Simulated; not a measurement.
# Do the potentials matter for GW? SiO2 (Ima2) at Γ

Aim: G0W0 levels of SiO2 (Ima2) at Γ with PAW set soft_1, hard PAW, norm-conserving and all-electron data.

Calculated with an electronic-structure code; G0W0 on LDA, plane waves, several kinds of atomic data.

## 1. Set-up

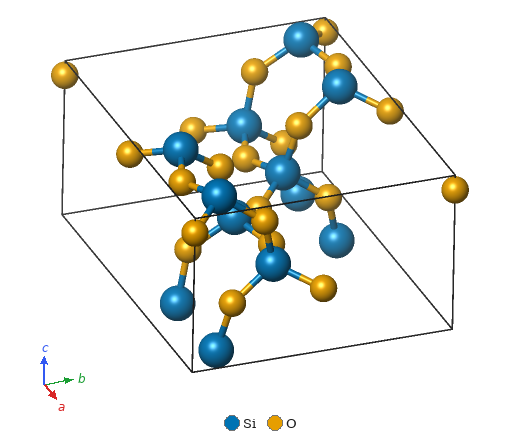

The starting structure, seen slightly off an axis (silicon blue, oxygen orange). This picture shows the conventional cell, with its axes. Bonds to atoms that aren't drawn are left out. Some periodic images of atoms are drawn too.

The cell and positions come from the Crystallography Open Database and are kept as given unless a step says otherwise.

## 2. PAW set soft_1 data

Now the one-shot GW correction: screening in the RPA, then the self-energy of the levels asked for. This step takes PAW set soft_1 files.

This step: G0W0 on LDA, plane waves, PAW; PAW set soft_1.

Contents of input.yaml:

```yaml
crystal:
  lattice:
    - [-5.1085, 3.97895, 2.47825]
    - [5.1085, -3.97895, 2.47825]
    - [5.1085, 3.97895, -2.47825]
  atoms:
    - { symbol: Si, position: [0.8566, 0.60183, 0.45843] }
    - { symbol: Si, position: [0.1434, 0.39817, 0.54157] }
    - { symbol: Si, position: [0.8566, 0.89817, 0.75477] }
    - { symbol: Si, position: [0.1434, 0.10183, 0.24523] }
    - { symbol: O, position: [0.87536, 0.7641, 0.26992] }
    - { symbol: O, position: [0.49418, 0.60544, 0.73008] }
    - { symbol: O, position: [0.87536, 0.10544, 0.61126] }
    - { symbol: O, position: [0.49418, 0.2641, 0.38874] }
    - { symbol: O, position: [0.9661, 0.79157, 0.67453] }
    - { symbol: O, position: [0.11704, 0.29157, 0.32547] }
    - { symbol: O, position: [0.09431, 0.59431, 0.5] }
    - { symbol: O, position: [0.09431, 0.09431, 0.0] }
kpoints:
  mp_grid: { grid: [2, 2, 2] }
hamiltonian:
  xc: lda
  pseudopotentials: { kind: paw, paw: { folder: soft_1 }, xc_functional: pbe }
scf:
  occupations: { method: fixed }
gw:
  n_empty_bands: 840
  ecut_chi: 150.0
  qp_bands: [v6, c3]
  qp_kpoints: [[0, 0, 0]]
  screening: { model: contour_deformation }
```

Command:

```
$ dft run input.yaml --threads 2 --pin off --max-ram 73728MiB --backend cuda --events-out ev --progress --plain --runs-dir out --devices 1 --max-vram 13GiB
```

Numbers of over 12 decimals in the logs are rounded to 6 here.

The program printed:

```text
GPUs: using 1 of 1 available (devices: 1).
Engine: dft, x86_64-unknown-linux-gnu
Pseudopotentials: kind: paw
Pseudopotential: Si, paw, valence charge 4, recommended cutoff 420 eV (normal), soft_1/Si.paw
Pseudopotential: O, paw, valence charge 6, recommended cutoff 420 eV (normal), soft_1/O.paw
Functional definition: SPW92
  exchange = slater_x
  correlation = pw_c
device memory: the entry about to start is reckoned to put 2.6 GiB on a device that reports 55.2 GiB free (of which the cap on the GPU budget leaves the run 13.0 GiB)
GPU FFT provider: cuFFT
GPU libraries: cuBLAS 13.8.2, cuFFT 12.4.0, cuSOLVER 12.3.4
Crystal: 12 atoms, lattice volume = 201.496 Å³
Basis set: ecut = 420 eV, 3965 PW (Γ)
Bands: 44, of which v1, the nominal top of the filled ones, is band 32 counted from 1 (31 counted from 0)
Symmetry: 4 space group operations
Space group: Ima2 (ITA 46), of the structure as read, at distance tolerance 5.9e-5 Å
k-points: 5 of 8
Non-local potential: Si, projectors of the file, l = 0: 2, l = 1: 2, l = 2: 1
Non-local potential: O, projectors of the file, l = 0: 2, l = 1: 2, l = 2: 1
PAW form: soft (Blöchl's): semilocal exchange-correlation on the pseudo side does not see the compensation charge
PAW frozen core: Si, regenerated for the run's functional, and the local potential with it (the file was generated under x = pbe(κ = 0.804, μ = 0.219515), c = pbe(β = 0.066725))
PAW frozen core: O, regenerated for the run's functional, and the local potential with it (the file was generated under x = pbe(κ = 0.804, μ = 0.219515), c = pbe(β = 0.066725))
PAW one-centre angular grid: Si, 110 points (default); XC on 64 Gauss nodes
PAW one-centre angular grid: O, 110 points (default); XC on 64 Gauss nodes
Initial density: superposition of atomic densities (chi_scale 0.1, normalization cell, long waves kept (reshape's long-wave potential 0.04 eV rms))
Initial wavefunctions: pseudopotential atomic-orbital guess
GPU buffer pool allocated for 110592 grid points (all kernels)
GPU transforms: local potential and band sums: pruned to the plane-wave sphere, on 48×48×48
Functional: x = slater, c = lda
SCF iter   1: F=—  HF=-6896.828253 eV  |F-HF|=—  |Δ(HF+E_count)|=         —  Δρ=1.08e-1  dr2=2.11e1  ethr=3.10e-3  ⟨swp⟩=4.8  Hψ=909  notcnv=0  defer=41
preconditioner: auto → Resta (q_TF=auto, 2.254 Å⁻¹)  ε∞=2.4  [insulator: Δε(μ)=7.283 eV  Ē_g=17.657 eV  n_scr=44 (ndim 8)  ℏωp=20.9 eV  f_vac=0.247  ε∞_Penn≈2.4]
SCF iter   2: F=—  HF=-6890.904648 eV  |F-HF|=—  |Δ(HF+E_count)|=    5.92e0  Δρ=3.92e-2  dr2=1.25e0  ethr=3.10e-3  ⟨swp⟩=4.0  Hψ=618  notcnv=0  defer=42
SCF iter   3: F=—  HF=-6890.615052 eV  |F-HF|=—  |Δ(HF+E_count)|=   2.90e-1  Δρ=1.73e-2  dr2=3.70e-1  ethr=1.95e-3  ⟨swp⟩=3.0  Hψ=332  notcnv=0  defer=48
SCF iter   4: F=—  HF=-6890.530622 eV  |F-HF|=—  |Δ(HF+E_count)|=   8.44e-2  Δρ=1.25e-3  dr2=5.40e-3  ethr=5.78e-4  ⟨swp⟩=3.0  Hψ=371  notcnv=0  defer=50
SCF iter   5: F=—  HF=-6890.534538 eV  |F-HF|=—  |Δ(HF+E_count)|=   3.92e-3  Δρ=9.39e-4  dr2=1.58e-3  ethr=8.43e-6  ⟨swp⟩=3.2  Hψ=368  notcnv=0  defer=50
SCF iter   6: F=—  HF=-6890.534733 eV  |F-HF|=—  |Δ(HF+E_count)|=   1.95e-4  Δρ=3.69e-4  dr2=2.82e-4  ethr=2.47e-6  ⟨swp⟩=2.4  Hψ=353  notcnv=0  defer=50
SCF iter   7: F=—  HF=-6890.534929 eV  |F-HF|=—  |Δ(HF+E_count)|=   1.97e-4  Δρ=6.13e-5  dr2=1.63e-5  ethr=4.40e-7  ⟨swp⟩=2.4  Hψ=329  notcnv=0  defer=50
SCF iter   8: F=—  HF=-6890.534994 eV  |F-HF|=—  |Δ(HF+E_count)|=   6.49e-5  Δρ=1.78e-5  dr2=8.33e-7  ethr=2.54e-8  ⟨swp⟩=2.0  Hψ=316  notcnv=0  defer=46
SCF iter   9: F=—  HF=-6890.534998 eV  |F-HF|=—  |Δ(HF+E_count)|=   3.32e-6  Δρ=1.91e-5  dr2=5.52e-7  ethr=1.56e-10  ⟨swp⟩=16.0  Hψ=1329  notcnv=0
SCF iter  10: F=-6890.534998 eV  HF=-6890.534998 eV  |F-HF|=2.48e-8  |Δ(HF+E_count)|=   3.45e-9  Δρ=2.36e-6  dr2=1.04e-8  ethr=1.56e-10  ⟨swp⟩=4.0  Hψ=771  notcnv=0
SCF 1 converged in 10 iterations: F = -6890.534998 eV  dr2 = 1.04e-8
[...]
device memory: the entry about to start is reckoned to put 3.2 GiB on a device that reports 54.4 GiB free (of which the cap on the GPU budget leaves the run 13.0 GiB)
NSCF: frozen V_eff on 5 k-points
[...]
device memory: the entry about to start is reckoned to put 4.8 GiB on a device that reports 54.4 GiB free (of which the cap on the GPU budget leaves the run 13.0 GiB)
NSCF: frozen V_eff on 5 k-points
G₀W₀ screening: q 1/5
[... further progress lines ...]
device memory: the entry about to start is reckoned to put 0.9 GiB on a device that reports 53.9 GiB free (of which the cap on the GPU budget leaves the run 13.0 GiB)
NSCF: frozen V_eff on 1 k-points
device memory: the entry about to start is reckoned to put 0.9 GiB on a device that reports 53.9 GiB free (of which the cap on the GPU budget leaves the run 13.0 GiB)
NSCF: frozen V_eff on 1 k-points
device memory: the entry about to start is reckoned to put 0.9 GiB on a device that reports 53.9 GiB free (of which the cap on the GPU budget leaves the run 13.0 GiB)
NSCF: frozen V_eff on 1 k-points
device memory: the entry about to start is reckoned to put 0.9 GiB on a device that reports 53.9 GiB free (of which the cap on the GPU budget leaves the run 13.0 GiB)
NSCF: frozen V_eff on 1 k-points
SCF converged after 10 iterations
Free energy (F): -6890.534998 eV
Harris-Foulkes:  -6890.534998 eV  (|F-HF|=2.48e-8)
Internal energy: -6890.534998 eV  (E = F + TS)
E sigma→0 (E₀):  -6890.534998 eV
Fermi energy:    -0.398345 eV
--- Per-component energies (eV) ---
  E_band       = -459.086249
  E_kinetic    = 1543.975207
  E_local      = -5680.352628  (includes V_loc(G=0)·N_el)
  E_nonlocal   = 527.873769
  E_hartree    = 2222.483128
  E_xc         = -789.603721
  E_vxc        = -919.852821  (∫ρ·V_xc dr)
  E_paw        = -3163.729378  (= ΣΔE_a)
  E_vpaw       = -375.703579  (= ΣTr[D̂ρ^β])
  E_aug_tail   = 0.006818  (compensation charges beyond the density's cutoff)
  E_ewald      = -1552.300889
  E_core_change = 1.112695  (= ΣΔE_core)
  E_smearing   = -0.000000  (= −TS)
  E_closure    = -0.000000  (closes the sum)
  Σ components = -6890.534998   (vs F -6890.534998, Δ=0.00e0)
--- Band table (eV; the first three rows and the last of 5) ---
  k-point 0: bands = [... 28 lower, -1.2624, -1.1083, -0.8432, -0.6821, 5.2291, 8.6751, 8.6938, 8.7506, ... 8 higher]
  k-point 1: bands = [... 28 lower, -1.1169, -1.1105, -0.7210, -0.5863, 6.2875, 6.9127, 8.5873, 8.6907, ... 8 higher]
  k-point 2: bands = [... 28 lower, -1.2985, -1.2985, -0.5638, -0.5638, 7.5775, 7.5775, 8.4628, 8.4628, ... 8 higher]
  k-point 4: bands = [... 28 lower, -1.3942, -0.9795, -0.5093, -0.4862, 7.0868, 7.1694, 7.8620, 8.0405, ... 8 higher]
--- G₀W₀: contour deformation, 6 samples at zero and on the imaginary axis and 1 off it, 8 q-points, 840 empty bands' worth ---
  eigenvalues of the whole cell's RPA ε∞ on this k-mesh (on a slab, of 1 + 4πα/V) = 1.9676, 2.0286, 2.0784; static W/v taken at q = 0 is 0.491923
    ik  band        ε_KS         Σx   Σc(E_QP)       V_xc       Z   E_QP_lin       E_QP  E_QP is
     0    27     -1.6513   -25.8244     4.0299   -19.8124  0.8009    -3.6716    -3.6334  root
     0    28     -1.4708   -25.7235     4.0256   -19.7400  0.8013    -3.4659    -3.4286  root
     0    29     -1.2624   -26.0899     4.0556   -20.0975  0.8010    -3.2349    -3.1992  root
     0    30     -1.1083   -26.0845     3.9679   -20.2116  0.8035    -3.0464    -3.0131  root
     0    31     -0.8432   -26.5679     3.9802   -20.7178  0.8035    -2.7442    -2.7131  root
     0    32     -0.6821   -26.2990     3.9614   -20.4689  0.8036    -2.5821    -2.5508  root
     0    33      5.2291    -6.2077    -3.0304   -10.7033  0.8764     6.7057     6.6943  root
     0    34      8.6751    -5.3803    -3.4383   -10.5798  0.8638    10.4570    10.4363  root
     0    35      8.6938    -5.8789    -3.3116   -10.8329  0.8744    10.3531    10.3362  root
```

Run time: 15 s. Hardware: 1 × NVIDIA H100 80GB HBM3 (shared by 6 runs) with 2 threads of AMD EPYC 7R13 (Zen 3), shared host; peak memory 1.6 GiB.

In the SCF lines HF is the Harris–Foulkes energy and dr2 the Hartree energy of the density residual, in eV; the loop may stop once dr2 is under the threshold and the program's other checks hold. Hψ counts applications of the Hamiltonian.

This step gave:

- bands summed: 872
- RPA ε∞ on this mesh (eigenvalues): 1.968, 2.029, 2.078
- plane waves in the screening matrix: 817
- q-points in the mesh: 8
- least direct G0W0 gap on the computed points: 9.245 eV

## 3. Hard PAW data

This step: G0W0 on LDA, plane waves, PAW.

Edit input.yaml of step 2 so:

```diff
@@ -22,3 +22,3 @@
   xc: lda
-  pseudopotentials: { kind: paw, paw: { folder: soft_1 }, xc_functional: pbe }
+  pseudopotentials: { kind: paw, source: dft }
 scf:
```

The program printed:

```text
GPUs: using 1 of 1 available (devices: 1).
[...]
GPU FFT provider: cuFFT
GPU libraries: cuBLAS 13.8.2, cuFFT 12.4.0, cuSOLVER 12.3.4
Crystal: 12 atoms, lattice volume = 201.496 Å³
Basis set: ecut = 930 eV, 13019 PW (Γ)
Bands: 44, of which v1, the nominal top of the filled ones, is band 32 counted from 1 (31 counted from 0)
Symmetry: 4 space group operations
[...]
k-points: 5 of 8
[...]
GPU buffer pool allocated for 512000 grid points (all kernels)
[...]
SCF iter   1: F=—  HF=-6896.936607 eV  |F-HF|=—  |Δ(HF+E_count)|=         —  Δρ=1.10e-1  dr2=2.14e1  ethr=3.10e-3  ⟨swp⟩=5.6  Hψ=1073  notcnv=0  defer=49
[...]
SCF iter  10: F=-6890.292058 eV  HF=-6890.292058 eV  |F-HF|=5.04e-8  |Δ(HF+E_count)|=   1.21e-7  Δρ=3.40e-6  dr2=2.20e-8  ethr=1.56e-10  ⟨swp⟩=16.6  Hψ=1289  notcnv=0
SCF 1 converged in 10 iterations: F = -6890.292058 eV  dr2 = 2.20e-8
[...]
NSCF: frozen V_eff on 5 k-points
[...]
G₀W₀ screening: q 1/5
[... further progress lines ...]
[...]
SCF converged after 10 iterations
Free energy (F): -6890.292058 eV
[...]
Internal energy: -6890.292058 eV  (E = F + TS)
E sigma→0 (E₀):  -6890.292058 eV
Fermi energy:    -0.382990 eV
[...]
--- Band table (eV; the first three rows and the last of 5) ---
  k-point 0: bands = [... 28 lower, -1.2479, -1.0950, -0.8294, -0.6667, 5.2475, 8.6875, 8.7012, 8.7669, ... 8 higher]
  k-point 1: bands = [... 28 lower, -1.1040, -1.0975, -0.7067, -0.5710, 6.3077, 6.9288, 8.6012, 8.6986, ... 8 higher]
  k-point 2: bands = [... 28 lower, -1.2859, -1.2859, -0.5489, -0.5489, 7.5953, 7.5953, 8.4738, 8.4738, ... 8 higher]
  k-point 4: bands = [... 28 lower, -1.3811, -0.9664, -0.4941, -0.4714, 7.1048, 7.1899, 7.8784, 8.0535, ... 8 higher]
[...]
0    27     -1.6377   -25.8248     3.9943   -19.8075  0.8008    -3.7005    -3.6606  root
     0    28     -1.4571   -25.7065     3.9886   -19.7231  0.8013    -3.4905    -3.4518  root
     0    29     -1.2479   -26.0804     4.0177   -20.0856  0.8009    -3.2624    -3.2250  root
     0    30     -1.0950   -26.0694     3.9282   -20.1975  0.8035    -3.0733    -3.0385  root
     0    31     -0.8294   -26.5500     3.9386   -20.7008  0.8034    -2.7725    -2.7399  root
     0    32     -0.6667   -26.2915     3.9211   -20.4587  0.8035    -2.6113    -2.5784  root
     0    33      5.2475    -6.1969    -3.0290   -10.6893  0.8766     6.7222     6.7108  root
     0    34      8.6875    -5.2984    -3.4610   -10.5261  0.8637    10.4749    10.4542  root
     0    35      8.7012    -5.8666    -3.3336   -10.8418  0.8742    10.3596    10.3428  root
```

Wall time 20 s (1 × NVIDIA H100 80GB HBM3 (shared by 6 runs) with 2 threads); peak memory 2.6 GiB; 28 s of CPU time.

Numbers from this step:

- bands summed: 872
- RPA ε∞ on this mesh (eigenvalues): 1.966, 2.026, 2.076
- plane waves in the screening matrix: 817
- q-points in the mesh: 8
- least direct G0W0 gap on the computed points: 9.289 eV

## 4. Norm-conserving data

This step: G0W0 on LDA, plane waves, norm-conserving pseudopotentials.

Edit input.yaml of step 3 so:

```diff
@@ -22,3 +22,3 @@
   xc: lda
-  pseudopotentials: { kind: paw, source: dft }
+  pseudopotentials: { kind: nc }
 scf:
```

The program printed:

```text
GPUs: using 1 of 1 available (devices: 1).
[...]
GPU FFT provider: cuFFT
GPU libraries: cuBLAS 13.8.2, cuFFT 12.4.0, cuSOLVER 12.3.4
Crystal: 12 atoms, lattice volume = 201.496 Å³
Basis set: ecut = 1142.878222 eV, 17641 PW (Γ)
Bands: 44, of which v1, the nominal top of the filled ones, is band 32 counted from 1 (31 counted from 0)
Symmetry: 4 space group operations
[...]
k-points: 5 of 8
[...]
0    30     -1.1071   -26.1603     3.9517   -20.2632  0.8035    -3.0871    -3.0524  root
     0    31     -0.8444   -26.6369     3.9623   -20.7608  0.8035    -2.7907    -2.7581  root
     0    32     -0.6804   -26.3732     3.9431   -20.5176  0.8037    -2.6257    -2.5928  root
     0    33      5.2704    -6.2539    -3.0251   -10.7543  0.8767     6.7571     6.7456  root
     0    34      8.6884    -5.4129    -3.4533   -10.6359  0.8639    10.4789    10.4581  root
     0    35      8.7043    -5.9330    -3.3110   -10.8985  0.8748    10.3757    10.3587  root
[key lines of the parts left out:]
SCF converged after 10 iterations
Free energy (F): -4074.471852 eV
Fermi energy:    -0.396551 eV
```

Run time: 20 s. Hardware: 1 × NVIDIA H100 80GB HBM3 (shared by 6 runs) with 2 threads; peak memory 3 GiB; 25 s of CPU time.

This step gave:

| Property | Result |
| --- | --- |
| bands summed | 872 |
| RPA ε∞ on this mesh (eigenvalues) | 1.960, 2.020, 2.069 |
| plane waves in the screening matrix | 817 |
| least direct G0W0 gap on the computed points | 9.338 eV |

## 5. All-electron data

This step: G0W0 on LDA, plane waves, all-electron datasets made for the crystal.

Edit input.yaml of step 4 so:

```diff
@@ -22,3 +22,3 @@
   xc: lda
-  pseudopotentials: { kind: nc }
+  pseudopotentials: { kind: all_electron }
 scf:
```

The program printed:

```text
GPUs: using 1 of 1 available (devices: 1).
[...]
GPU FFT provider: cuFFT
GPU libraries: cuBLAS 13.8.2, cuFFT 12.4.0, cuSOLVER 12.3.4
Crystal: 12 atoms, lattice volume = 201.496 Å³
Basis set: ecut = 2640 eV, 62067 PW (Γ)
Bands: 72, of which v1, the nominal top of the filled ones, is band 60 counted from 1 (59 counted from 0)
Symmetry: 4 space group operations
[...]
k-points: 5 of 8
[...]
0    58     -0.4153   -26.0929     3.9356   -20.2165  0.8042    -2.3904    -2.3560  root
     0    59     -0.1495   -26.5745     3.9475   -20.7196  0.8042    -2.0890    -2.0567  root
     0    60      0.0127   -26.3053     3.9294   -20.4703  0.8043    -1.9251    -1.8927  root
     0    61      5.9291    -6.2037    -3.0602   -10.6948  0.8772     7.3707     7.3600  root
     0    62      9.3647    -5.3719    -3.4841   -10.5753  0.8645    11.1034    11.0840  root
     0    63      9.3867    -5.8869    -3.4014   -10.8598  0.8751    10.9733    10.9581  root
[key lines of the parts left out:]
SCF converged after 11 iterations
Free energy (F): -47764.573167 eV
Fermi energy:    0.297114 eV
```

Elapsed: 51 s, on 1 × NVIDIA H100 80GB HBM3 (shared by 6 runs) with 2 threads; peak memory 7.9 GiB.

Numbers from this step:

```yaml
bands_summed: 900
rpa_eps_infinity_on_this_mesh_eigenvalues: 1.975, 2.038, 2.087
plane_waves_in_the_screening_matrix: 817
least_direct_g0w0_gap_on_the_computed_points: 9.253 eV
```

## 6. The levels at Γ

LDA levels at Γ, in eV from the top filled level at Γ, which need not be the valence top:

| band | PAW set soft_1 | hard PAW | norm-conserving | all-electron |
| --- | --- | --- | --- | --- |
| v6 | -0.969 | -0.971 | -0.960 | -0.970 |
| v5 | -0.789 | -0.790 | -0.786 | -0.790 |
| v4 | -0.580 | -0.581 | -0.577 | -0.581 |
| v3 | -0.426 | -0.428 | -0.427 | -0.428 |
| v2 | -0.161 | -0.163 | -0.164 | -0.162 |
| v1 | 0.000 | 0.000 | 0.000 | 0.000 |
| c1 | 5.911 | 5.914 | 5.951 | 5.916 |
| c2 | 9.357 | 9.354 | 9.369 | 9.352 |
| c3 | 9.376 | 9.368 | 9.385 | 9.374 |

G0W0 levels at Γ, in eV from the top filled level at Γ, which need not be the valence top:

| band | PAW set soft_1 | hard PAW | norm-conserving | all-electron |
| --- | --- | --- | --- | --- |
| v6 | -1.083 | -1.082 | -1.067 | -1.080 |
| v5 | -0.878 | -0.873 | -0.870 | -0.878 |
| v4 | -0.648 | -0.647 | -0.642 | -0.648 |
| v3 | -0.462 | -0.460 | -0.460 | -0.463 |
| v2 | -0.162 | -0.162 | -0.165 | -0.164 |
| v1 | 0.000 | 0.000 | 0.000 | 0.000 |
| c1 | 9.245 | 9.289 | 9.338 | 9.253 |
| c2 | 12.987 | 13.033 | 13.051 | 12.977 |
| c3 | 12.887 | 12.921 | 12.952 | 12.851 |

Times are wall times on 1 × NVIDIA H100 80GB HBM3 (shared by 6 runs) with 2 threads of AMD EPYC 7R13 (Zen 3), shared host, good to a factor of about two.

| data | cutoff (eV) | plane waves | electrons | time | host memory (GiB) |
| --- | --- | --- | --- | --- | --- |
| PAW set soft_1 | 420 | 3965 | 64.0 | 15 s | 1.6 |
| hard PAW | 930 | 13019 | 64.0 | 20 s | 2.6 |
| norm-conserving | 1143 | 17641 | 64.0 | 20 s | 3.0 |
| all-electron | 2640 | 62067 | 120.0 | 51 s | 7.9 |

## 7. Outcome

* PAW set soft_1: direct gap at Γ 9.25 eV (start 5.91 eV)
* hard PAW: direct gap at Γ 9.29 eV (start 5.91 eV)
* norm-conserving: direct gap at Γ 9.34 eV (start 5.95 eV)
* all-electron: direct gap at Γ 9.25 eV (start 5.92 eV)
* settings: 2×2×2 mesh, 840 empty bands, screening to 150 eV

In words: Against the all-electron run, the direct G0W0 gap at Γ differs by −0.01 eV (PAW set soft_1), +0.04 eV (hard PAW) and +0.09 eV (norm-conserving), and the starting gap by −0.01, −0.002 and +0.03 eV. The largest difference in any level is +0.10 eV, for c3 on norm-conserving data. All runs share mesh, empty bands and screening cutoff, which are modest; harder data converge more slowly in bands, so part of the differences is basis error.

[Paths, hosts, dates, memory and timing lines, banners, echoed tables and standing remarks are left out of the program output.]

[Logs are printed without paths, hosts, clocks, repeated set-up lines and the standing remarks that a program may print on its own settings, such as how far it seeks lower states.]

[Runs of the session that timed out or met a known fault of the program may be left out.]

[Cells called generated may have been cut or substituted from an entry of the Crystallography Open Database or the Materials Project.]

[Hosts, paths, dates, database ids (printed as entryN), source tags and the programs' standing remarks are cut or masked in the printed files.]
